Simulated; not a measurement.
# V_Si in Si3N4 (P6_3/m), charge 0, part 2 of 2

One charge state (0) of a vacancy in Si3N4 (P6_3/m), run in a cell of 126 host atoms with 1 Si taken out.

Plane-wave PAW DFT, PBEsol and r2SCAN; relaxation and single points of a defect supercell.

So far: The starting structure; Geometry, PBEsol.

### 2. Geometry, PBEsol (continued)

Level of this step: plane-wave PAW DFT, PBEsol; relaxation of all atoms of a defect supercell; PAW set soft_1.

The steps of the relaxation:

| step | energy less that of the first step (eV) | largest force component (eV/Å) |
| --- | --- | --- |
| 1 | 0.0000 | 3.5107 |
| 2 | -3.1737 | 2.2155 |
| 3 | -4.9699 | 0.5417 |
| 4 | -4.8535 | 1.5271 |
| 5 | -5.0248 | 0.1573 |
| 6 | -5.0315 | 0.0956 |
| 7 | -4.9896 | 0.3288 |
| 8 | -5.0377 | 0.0349 |
| 9 | -5.0384 | 0.0182 |

Relaxation steps 4, 7 were tried and not accepted.

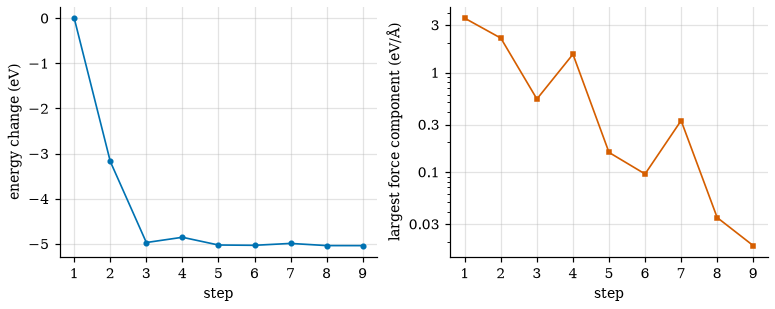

Energy and largest force along the relaxation.

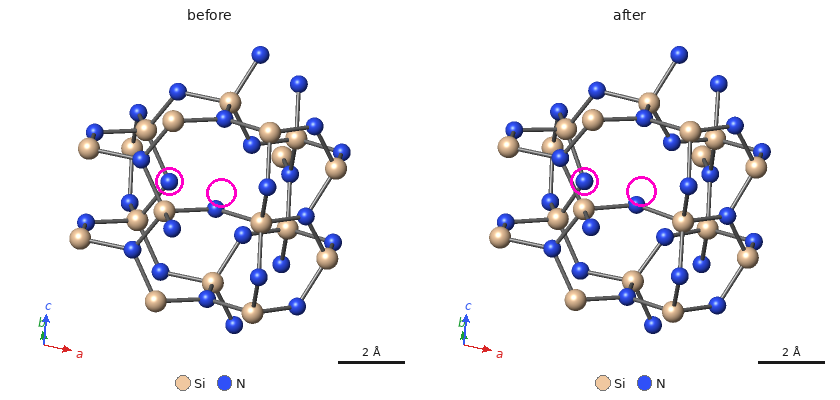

Before and after: the atoms that start within 5 Å of the centre. N66, which moves most, is ringed if it is among them. A ring with no atom in it marks the empty centre.

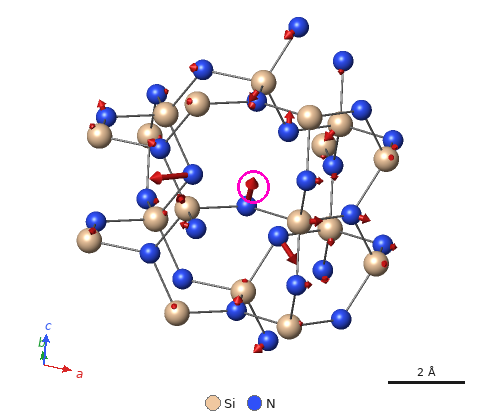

Displacements in the relaxation from the typed sites near the centre, exaggerated, the mean shift taken out; the longest in the cell stands for 0.20 Å. A ring marks the centre wherever it is empty.

The atoms that moved most (Å, from the sites as typed, ahead of the random displacement, the mean shift of all atoms taken out):

| atom | dx | dy | dz | length |
| --- | --- | --- | --- | --- |
| N66 | 0.030 | -0.197 | 0.010 | 0.199 |
| N61 | 0.068 | -0.028 | 0.124 | 0.144 |
| N70 | 0.058 | 0.046 | -0.082 | 0.110 |
| Si5 | -0.003 | -0.053 | -0.023 | 0.057 |
| Si85 | -0.009 | -0.029 | -0.048 | 0.057 |
| Si88 | 0.005 | -0.044 | -0.037 | 0.057 |
| Si55 | 0.019 | 0.052 | 0.004 | 0.056 |
| N29 | 0.010 | -0.047 | -0.024 | 0.054 |

The largest force component ends at 0.0182 eV/Å, within the tolerance of 0.02 eV/Å. The energy fell by 5.04 eV, counted from the randomly displaced start.

The atoms nearest to the centre after the run:

| atom | distance (Å) |
| --- | --- |
| N112 | 1.783 |
| N61 | 1.810 |
| N70 | 1.836 |
| N66 | 1.841 |
| Si85 | 2.858 |
| Si2 | 2.898 |
| Si51 | 2.985 |
| Si88 | 3.003 |
| Si55 | 3.016 |
| Si48 | 3.045 |
| Si90 | 3.057 |

### 3. Single point

The relaxed structure is kept and the sampling changed to a 2×2×2 shifted mesh. This run also reports how far each state near the gap is spread, and the spin density at the nuclei.

The sampling is now a 2×2×2 shifted mesh.

File q0_M2.point/input.yaml:

```yaml
crystal:
  checkpoint: "../q0_M2.relax.run"
  host: checkpoint
basis:
  ecutwfc: 420
  xc_grid: 2
hamiltonian:
  xc: pbesol
  pseudopotentials: { kind: paw, paw: { folder: soft_1 }, xc_functional: pbe }
kpoints:
  mp_grid: { grid: [2, 2, 2], shift: [0.5, 0.5, 0.5] }
magnetization:
  spin_polarized: true
  initial_magnetization: 2
  spin_locking: { lock_magnetization: hard }
scf:
  occupations: { method: fermi_dirac, width: 0.01 }
  max_iter: 100
output:
  forces: true
  eigenvalues: true
  charged_corrections:
    epsilon: [4.29, 4.29, 4.37]
    static_epsilon: [8.29, 8.29, 8.25]
    defect_position: [0.352834, 0.473222, 0.583333]
  eigenstates: { localisation: true }
  populations: true
  efg: {}
  band_densities: [{ bands: [v1, v1] }, { bands: [c1, c1] }]
  write_density: true
  write_potential: true
  volumetric_format: npy
checkpoint:
  read: "../q0_M2.relax.run"
  write: "../q0_M2.point.run"
  compress: false
  write_wavefunctions: false
  write_every: 100000
```

Command:

```
> dft run input.yaml --threads 4 --pin off --max-ram 15073MiB --backend cpu --events-out ev --progress --plain --runs-dir out
```

Numbers of over 12 decimals in the logs are rounded to 6 here.

The log of the run:

```text
[...]
crystal.checkpoint: the structure is that of <dir>, a `relax` run, at its step 9: its result, under pbesol at a charge of 0 e; 125 atoms read, 0 with a starting moment; crystal.structure_sha256 for this input is
[...]
Crystal: 125 atoms, lattice volume = 1318.628 Å³
Basis set: ecut = 420 eV, 25805 PW (Γ), exchange–correlation on 180×180×120 points (8 copies of the dense FFT grid, shifted against one another)
Bands: 412, of which v1, the nominal top of the filled ones, is band 286 counted from 1 (285 counted from 0)
Symmetry: 1 space group operations
[...]
k-points: 4 of 8 (time reversal used)
[...]
Stability of the state it starts from, as read at its close in the collinear treatment: not read negative (Ritz values of 1 − χ₀K, real part plus size of imaginary part, from 0.41 to 0.43, by its mixing steps under no symmetry); [...]
Starting moments: Σ|m| = 2 μB on 125 of 125 sites; this step starts from the density that it was given
[...]
iter 1 solved again at ethr=5.77e-6 eV; its pass at ethr=3.10e-3 eV (dr2=3.30e-2 eV) is discarded
[...]
SCF iter  13: F=-60330.753309 eV  HF=-60330.753309 eV  |F-HF|=1.62e-8  |Δ(HF+E_count)|=  3.49e-10  Δρ=7.68e-7 (↑5.81e-7 ↓7.68e-7)  dr2=2.32e-8  dr2_m=2.84e-9  M=2.000 μB ∫|m|=3.465 μB  ethr=1.35e-11  ⟨swp⟩=7.8  Hψ=15260  notcnv=0
SCF 1 converged in 13 iterations: F = -60330.753309 eV  dr2 = 2.32e-8
[...]
SCF converged after 13 iterations
[...]
Magnetization: 2.0000 μB (287.0000 up, 285.0000 down)
Absolute magnetization: 3.4723 μB (∫|ρ↑−ρ↓|, with the PAW one-centre terms)
[...]
Per-site moments (μB) at R_I (Å): [(0.000158087, 0.714521), (0.00108113, 0.695252), (5.840059257146325e-5, 0.713938), [... 122 left out ...]
Free energy (F): -60330.753309 eV
[...]
Internal energy: -60330.753266 eV  (E = F + TS)
E sigma→0 (E₀):  -60330.753288 eV
Entropy (-TS):   -0.000043 eV (-0.000 meV/atom)
Fermi energy:    7.880487 (↑ 7.866506, ↓ 7.981795) eV
[...]
--- Forces (eV/Å), atoms counted from 1 ---
  atom   1  Si     0.00764078    -0.01602481    -0.00353945
  atom   2  Si     0.00195621     0.04582718     0.11662551
  [... 45 atoms left out ...]
  atom  48  Si     0.06520744     0.03036873     0.02733201
  [... 2 atoms left out ...]
  atom  51  Si     0.00935829     0.06735854    -0.00401385
  [... 3 atoms left out ...]
  atom  55  Si    -0.06246606    -0.01056857    -0.01147408
  [... 5 atoms left out ...]
  atom  61  N      0.00729053    -0.00906130    -0.00371819
  [... 4 atoms left out ...]
  atom  66  N     -0.02673099     0.02253932    -0.00598484
  [... 3 atoms left out ...]
  atom  70  N     -0.01203709     0.01776655    -0.05397271
  [... 14 atoms left out ...]
  atom  85  Si     0.00246030    -0.01017333     0.00066913
  [... 2 atoms left out ...]
  atom  88  Si    -0.00327614    -0.01372129    -0.01826260
  [... 23 atoms left out ...]
  atom 112  N      0.00227821     0.01564812     0.00280437
  [... 13 atoms left out ...]
  max |Σ_I F_I| component: 3.09e-5 eV/Å
--- PAW observables at the nuclei: V_zz in 10²¹ V/m², potentials from the cell's mean, atoms counted from 1 ---
  [... 2 lines on atoms farther from the defect left out ...]
  atom   2  Si V_zz =    -2.219712   η = 0.3353   by run symmetry: allowed
            electrostatic potential = -1360.055415 V   contact ρ = 12820.694141 e/Å³   contact ρ_s (e/Å³): all electrons +0.088866, valence +0.088900
  [... 90 lines on atoms farther from the defect left out ...]
  atom  48  Si V_zz =    -2.397292   η = 0.2076   by run symmetry: allowed
[...]
atom  51  Si V_zz =    +2.085751   η = 0.3357   by run symmetry: allowed
[...]
atom  55  Si V_zz =    -1.385145   η = 0.2851   by run symmetry: allowed
[...]
atom  61  N  V_zz =    +4.497164   η = 0.0500   by run symmetry: allowed
[...]
atom  66  N  V_zz =    +5.184875   η = 0.6754   by run symmetry: allowed
[...]
atom  70  N  V_zz =    +5.152034   η = 0.6603   by run symmetry: allowed
[...]
atom  85  Si V_zz =    -2.353021   η = 0.2345   by run symmetry: allowed
[...]
atom  88  Si V_zz =    -1.849628   η = 0.6798   by run symmetry: allowed
[...]
atom 112  N  V_zz =    +2.863750   η = 0.5974   by run symmetry: allowed
[...]
--- Band table (eV; the first three rows and the last of 8) ---
[...]
[... further k-points left out ...]
--- Löwdin populations: 125 sites ---
  site symbol       q [e]    m [muB]
     0     Si      2.6441     0.0003
     1     Si      2.6566     0.0035
  [... 45 atoms left out ...]
    47     Si      2.6570    -0.0102
  [... 2 atoms left out ...]
    50     Si      2.6505    -0.0157
  [... 3 atoms left out ...]
    54     Si      2.6495    -0.0157
  [... 5 atoms left out ...]
    60      N      5.5669     0.9299
  [... 4 atoms left out ...]
    65      N      5.6834     0.5657
  [... 3 atoms left out ...]
    69      N      5.7075    -0.3658
  [... 14 atoms left out ...]
    84     Si      2.6527    -0.0117
  [... 2 atoms left out ...]
    87     Si      2.6578    -0.0097
  [... 23 atoms left out ...]
   111      N      5.7054     0.5672
  [... 13 atoms left out ...]
  spilling = 0.014131 (of n_electrons = 572.000000)
--- Band densities, each state counted as filled ---
  window                                       electrons  max residual (eV)  cut levels
  bands: [v1, v1]                    1.000000 + 1.000000             6.6e-5           0
  bands: [c1, c1]                    1.000000 + 1.000000             8.0e-5           0
```

It took 11 min on 4 threads of Arm Neoverse V2, shared host; peak memory 9.8 GiB.

Under PBEsol at a 2×2×2 shifted mesh the largest force component on this structure is 0.13 eV/Å, so it isn't at rest in these settings.

From eigenstates.tsv, first k-point; energies on the run's zero. The participation number counts the atoms that a state is spread over, of 125; bands count from 0.

| spin | band | energy (eV) | occupation | participation | largest share on | share |
| --- | --- | --- | --- | --- | --- | --- |
| down | 279 | 7.449 | 1.00 | 29.4 | N65 | 0.08 |
| down | 280 | 7.506 | 1.00 | 29.4 | N70 | 0.09 |
| down | 281 | 7.562 | 1.00 | 34.3 | N60 | 0.07 |
| down | 282 | 7.579 | 1.00 | 42.9 | N112 | 0.09 |
| down | 283 | 7.709 | 1.00 | 31.5 | N112 | 0.10 |
| down | 284 | 7.800 | 1.00 | 15.0 | N112 | 0.17 |
| down | 285 | 8.154 | 0.00 | 5.7 | N61 | 0.37 |
| down | 286 | 8.199 | 0.00 | 6.8 | N61 | 0.32 |
| down | 287 | 8.271 | 0.00 | 6.8 | N66 | 0.31 |
| down | 288 | 12.472 | 0.00 | 92.2 | Si3 | 0.02 |
| down | 289 | 12.564 | 0.00 | 110.5 | Si52 | 0.02 |
| up | 281 | 7.448 | 1.00 | 29.0 | N112 | 0.14 |
| up | 282 | 7.476 | 1.00 | 26.8 | N70 | 0.14 |
| up | 283 | 7.535 | 1.00 | 32.3 | N23 | 0.07 |
| up | 284 | 7.571 | 1.00 | 34.0 | N70 | 0.12 |
| up | 285 | 7.637 | 1.00 | 38.0 | N66 | 0.06 |
| up | 286 | 7.703 | 1.00 | 19.0 | N70 | 0.17 |
| up | 287 | 7.944 | 0.00 | 4.8 | N70 | 0.45 |
| up | 288 | 12.467 | 0.00 | 92.3 | Si3 | 0.02 |
| up | 289 | 12.557 | 0.00 | 110.6 | Si52 | 0.02 |
| up | 290 | 12.587 | 0.00 | 91.4 | Si99 | 0.03 |
| up | 291 | 12.749 | 0.00 | 77.4 | Si98 | 0.03 |

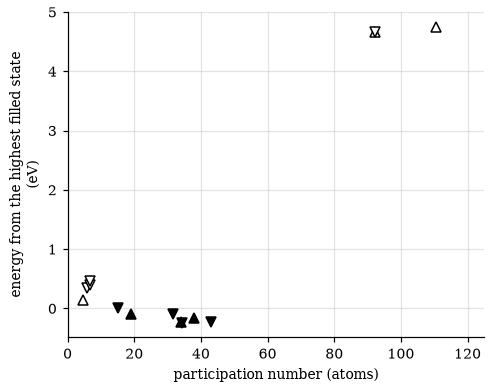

States next to the filling edge at the first k-point: energy against spread. Filled marks are occupied, open marks empty; triangles up and down are the spins.

Under PBEsol at the first k-point of a 2×2×2 shifted mesh, the highest filled state is spin down, spread over 15 of 125 atoms, and the lowest empty one, 0.14 eV above it, is spin up, spread over 5 of 125 atoms.

Löwdin populations of the atoms near the centre, and their excess over far atoms of the same element, which can also hold differences between inequivalent host sites (the log counts sites from 0):

| atom | distance from the centre (Å) | electrons | excess |
| --- | --- | --- | --- |
| N112 | 1.78 | 5.705 | -0.196 |
| N61 | 1.81 | 5.567 | -0.335 |
| N70 | 1.84 | 5.708 | -0.194 |
| N66 | 1.84 | 5.683 | -0.218 |
| Si85 | 2.86 | 2.653 | 0.009 |
| Si2 | 2.90 | 2.657 | 0.013 |
| Si51 | 2.99 | 2.651 | 0.007 |
| Si88 | 3.00 | 2.658 | 0.014 |

The largest moments in the atoms' spheres: N61 0.61, N66 0.36, N112 0.35, N70 -0.21, N118 0.05, N63 0.05 μB.

Contact couplings A = (2/3) μ0 ge μB gN μN ρs / (2S h), for each element's most abundant magnetic isotope:

| atom | isotope | distance from the centre (Å) | contact spin density (e/Å³) | A (MHz) |
| --- | --- | --- | --- | --- |
| N61 | 14N | 1.81 | 1.24 | 29.8 |
| N112 | 14N | 1.78 | 0.910 | 21.8 |
| N66 | 14N | 1.84 | 0.575 | 13.8 |
| Si51 | 29Si | 2.99 | -0.200 | 13.2 |
| Si85 | 29Si | 2.86 | -0.164 | 10.8 |
| Si55 | 29Si | 3.02 | -0.157 | 10.3 |
| Si90 | 29Si | 3.06 | -0.151 | 10.0 |
| Si48 | 29Si | 3.04 | -0.120 | 7.9 |
| Si46 | 29Si | 3.07 | 0.118 | -7.8 |
| Si2 | 29Si | 2.90 | 0.0889 | -5.9 |

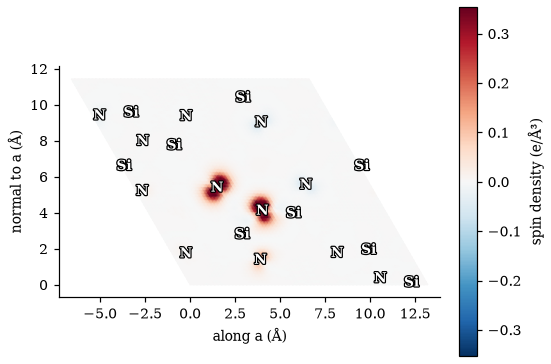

Spin density in the ab plane at fractional z = 0.583, through the centre, with atoms of Si and N within 0.45 Å of it.

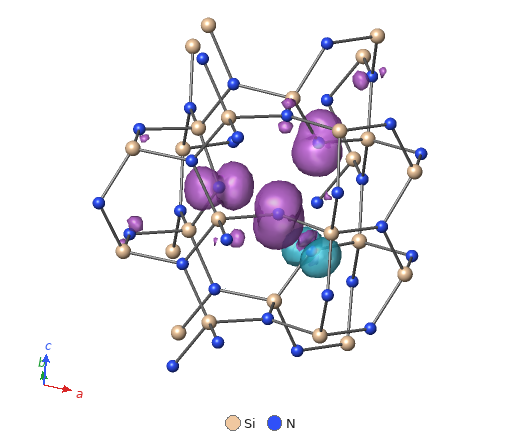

Surfaces of spin density = ±0.083 e/Å³, which hold about 50 % of the integral of its size. The two colours are the two signs. Atoms within 5.5 Å of the centre are drawn.

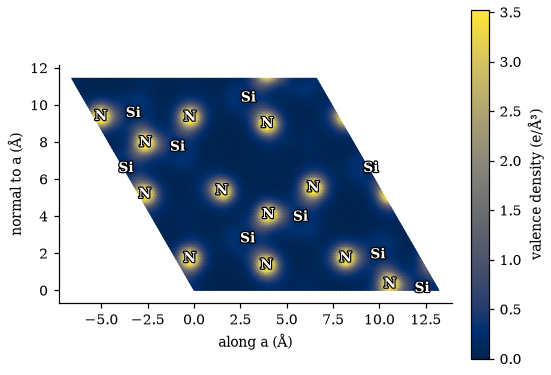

Valence density in the ab plane at fractional z = 0.583, through the centre, with atoms of Si and N within 0.45 Å of it. It is the smooth field of the valence electrons, not physical close to the nuclei.

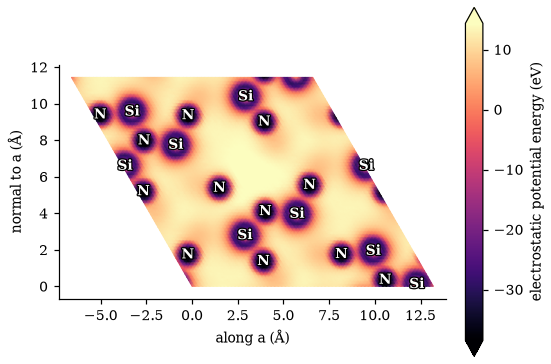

Electrostatic potential energy in the ab plane at fractional z = 0.583, through the centre, with atoms of Si and N within 0.45 Å of it. With pseudopotentials it is smooth inside the atoms' cores, unlike the true potential.

### 4. Single point, r2SCAN

r2SCAN on the same structure is run to see how far the result rests on the functional, though not on the errors that semilocal functionals share; the sampling changes too, to one point at (¼, ¼, ¼), so differences hold both changes.

The sampling is now one point at (¼, ¼, ¼).

File q0_M2.r2scan/input.yaml:

```yaml
crystal:
  checkpoint: "../q0_M2.relax.run"
  host: checkpoint
basis:
  ecutwfc: 500
  xc_grid: 2
hamiltonian:
  xc: r2scan
  pseudopotentials: { kind: paw, paw: { folder: soft_1 } }
kpoints:
  mp_grid: { grid: [1, 1, 1], shift: [0.25, 0.25, 0.25] }
magnetization:
  spin_polarized: true
  initial_magnetization: 2
  spin_locking: { lock_magnetization: hard }
scf:
  occupations: { method: fermi_dirac, width: 0.01 }
  max_iter: 100
output:
  forces: true
  eigenvalues: true
  charged_corrections:
    epsilon: [4.29, 4.29, 4.37]
    static_epsilon: [8.29, 8.29, 8.25]
    defect_position: [0.352834, 0.473222, 0.583333]
checkpoint:
  write: "../q0_M2.r2scan.run"
  compress: false
  write_wavefunctions: false
  write_every: 100000
```

The log of the run:

```text
[...]
Warning: This run holds its total moment fixed (magnetization.spin_locking.lock_magnetization: hard) and mixes its density by anderson or broyden (scf.mixing.algorithm, typed or taken by auto). [...]
[...]
Crystal: 125 atoms, lattice volume = 1318.628 Å³
Basis set: ecut = 500 eV, 33415 PW (Γ), exchange–correlation on 200×200×128 points (8 copies of the dense FFT grid, shifted against one another)
Bands: 412, of which v1, the nominal top of the filled ones, is band 286 counted from 1 (285 counted from 0)
Symmetry: 1 space group operations
[...]
k-points: 1
[...]
Starting moments: Σ|m| = 2.3013 μB on 4 of 125 sites
[...]
Fermi energy:    7.919262 (↑ 7.839573, ↓ 8.011525) eV
[...]
--- Forces (eV/Å), atoms counted from 1 ---
  atom   1  Si    -0.06556039     0.00179046     0.03025478
  atom   2  Si     0.11765262    -0.58981865    -0.80034487
  [... 45 atoms left out ...]
  atom  48  Si    -0.43660239    -0.21924455    -0.53471979
  [... 2 atoms left out ...]
  atom  51  Si     0.42814246    -0.36019306    -0.07381504
  [... 3 atoms left out ...]
  atom  55  Si     0.30409486    -0.15603589    -0.06284817
  [... 5 atoms left out ...]
  atom  61  N      0.05222124     0.14231279     0.08035738
  [... 4 atoms left out ...]
  atom  66  N     -0.19666468    -0.18500439    -0.07500005
  [... 3 atoms left out ...]
  atom  70  N     -0.17016374    -0.10041374     0.12746669
  [... 14 atoms left out ...]
  atom  85  Si     0.30091150    -0.47551509     0.48287363
  [... 2 atoms left out ...]
  atom  88  Si     0.24482527     0.62244920    -0.11175536
  [... 23 atoms left out ...]
  atom 112  N     -0.49213016     0.11157749     0.22401795
  [... 13 atoms left out ...]
  max |Σ_I F_I| component: 1.78e-2 eV/Å
--- Band table (eV) ---
[...]
[key lines of the parts left out:]
SCF converged after 27 iterations
Magnetization: 2.0000 μB (287.0000 up, 285.0000 down)
Free energy (F): -61726.221489 eV
```

Wall time 4.2 min (4 threads); peak memory 6.7 GiB.

Under r2SCAN at one point at (¼, ¼, ¼) the largest force component on this structure is 0.93 eV/Å, so it isn't at rest in these settings. Filled and empty levels lie 0.49 eV apart, against 0.14 eV under PBEsol at the same k-points.

The largest moments in the atoms' spheres: N61 0.63, N66 0.48, N112 0.46, N70 -0.42, N118 0.07, N63 0.05 μB.

### 5. Outcome

```yaml
charge: 0
total_moment: 2.00 μB, locked in the input
energy_gained_in_the_first_finished_relaxation_of_this_state_as_set_up: 5.04 eV, from the randomly displaced start
largest_displacement_from_the_ideal_sites_pbesol: 0.20 Å
atoms_nearest_to_the_centre_pbesol: N 1.78, N 1.81, N 1.84, N 1.84, Si 2.86, Si 2.90 Å
highest_filled_state_at_the_first_k_point: spin down, spread over 15 of 125 atoms
lowest_empty_state_at_the_first_k_point: 0.14 eV above it, spin up, spread over 5 of 125 atoms
largest_moment_in_an_atom_s_sphere: 0.61 μB on N61
largest_contact_hyperfine_coupling: 30 MHz (14N, N61)
largest_moment_in_an_atom_s_sphere: 0.63 μB on N61
```

What this shows: At charge 0 the cell relaxes by 5.04 eV from its start (a figure that depends in part on that start) in its first finished relaxation; after the last one (PBEsol) atoms stand up to 0.20 Å from the ideal sites; at the first k-point the highest filled state is spread over 15 of 125 atoms and the lowest empty one lies 0.14 eV above it. place-levels (PBEsol) holds charge 0 at 2 μB (lowest) and 0 μB (0.30 eV over the lowest), and puts (0/−1) at 0.16 eV above the valence top, with a gap of 4.19 eV. The energy fell by 5.038 eV from the randomly displaced start; against the sites as typed, N66 ends farthest off, by 0.20 Å, once the mean shift is taken out. Under PBEsol at a 2×2×2 shifted mesh the largest force component on this structure is 0.13 eV/Å, so it isn't at rest in these settings. Limits: the images are only 8.7 Å apart; PBEsol makes the gap too small and tends to spread out bound carriers; force components of up to 0.13 eV/Å remain in a run at the final settings.

[Logs are printed without paths, hosts, clocks, repeated set-up lines and the standing remarks that a program may print on its own settings, such as how far it seeks lower states.]

[Hosts, paths, dates, database ids (printed as entryN), source tags and the programs' standing remarks are cut or masked in the printed files.]

[A defect's name tells the site on which it was built; relaxed atoms can leave that site.]

[For some hosts the program warned that the k-mesh of the response run may be too coarse for force constants and the static dielectric constant; such warnings are not shown here.]
